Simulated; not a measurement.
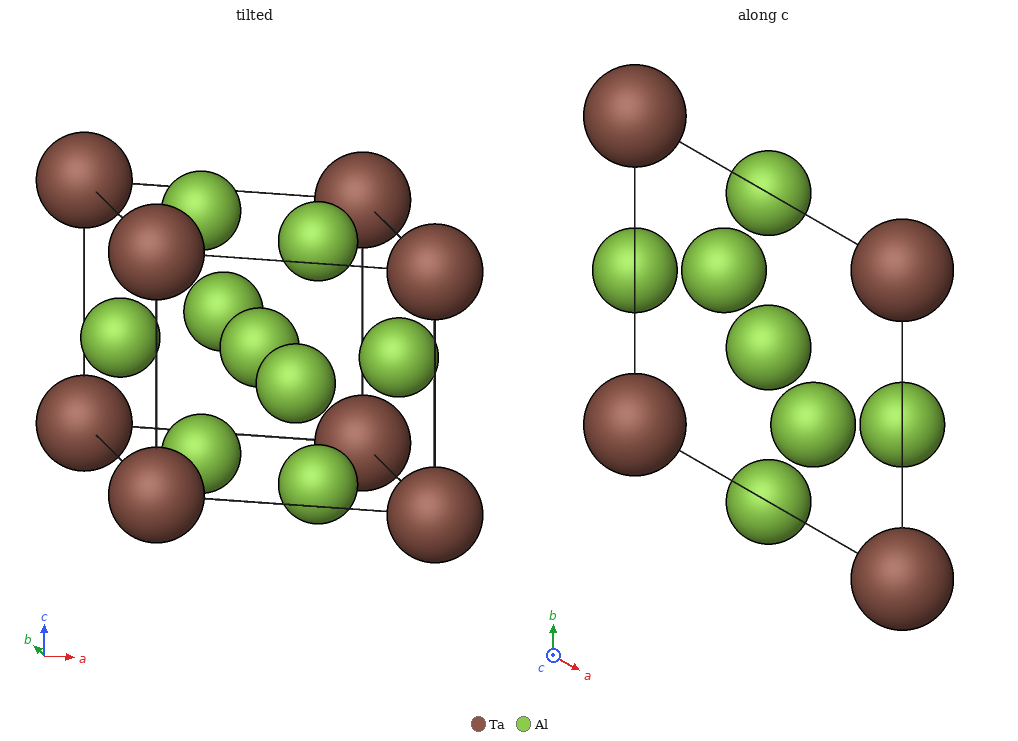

The structure above is drawn in spheres-only style and viewed slightly off an axis and along the c axis. Thin lines show the conventional unit cell, with boundary atoms drawn in all their periodic places. Cell: a = 5.12 Å, b = 5.12 Å, c = 4.45 Å, α = 90.00°, β = 90.00°, γ = 120.00°.

The cell started as a structure type filled with these elements by a generator (whether the compound takes this form wasn't checked). Earlier steps of the study, as a rule a relaxation of our own, may have changed the cell and positions, so they can lie some per cent off the listed ones. It went into a calculation with the program.

Q: Give a description of the structure.

A: The material is TaAl₅. The structure has P6/mmm (No. 191) symmetry and a primitive hexagonal lattice. Its structure type: CaCu₅ type. The cell comprises 1 formula unit: 1 Ta, 5 Al.

The numbers come from an electronic-structure code, DFT PBE, scalar-relativistic, plane waves, PAW, using a plane-wave cutoff of 420 eV, Brillouin-zone sampling on a 12×12×10 mesh, Gaussian smearing of 0.1 eV, no spin polarisation.

Q: Does it come out as a metal, or with a gap?

A: A metal: bands cross the Fermi level.

Q: Give the Bader charge of each element.

A: Ta +0.12 e; Al -0.18 to +0.21 e.

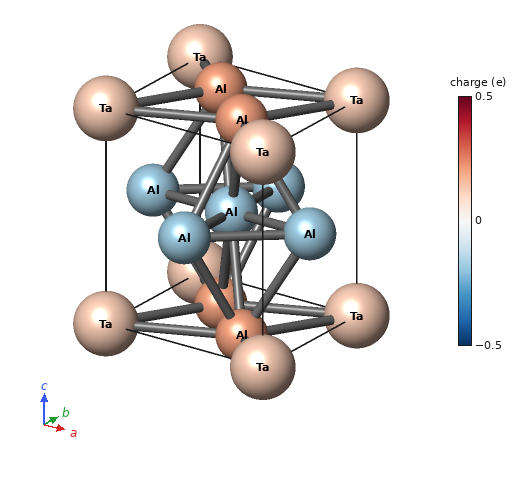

The atoms coloured by those charges. The run's cell of 6 atoms is drawn.

Q: Does the calculation find this structure at rest?

A: Yes. All forces vanish to within 0.01 eV/Å. The pressure is 0.0 GPa, close to zero.

The PBE single point behind this (6 atoms in its input) took 3.3 min of wall time on one thread of Intel Xeon at 2.5 GHz (Skylake/Cascade Lake), with a peak memory of 0.62 GiB. Command: `dft run input.yaml --threads 1 --pin off --max-ram 2560MiB --backend cpu --events-out ev --progress --plain --runs-dir out`. The host was shared, and the program was a development build.
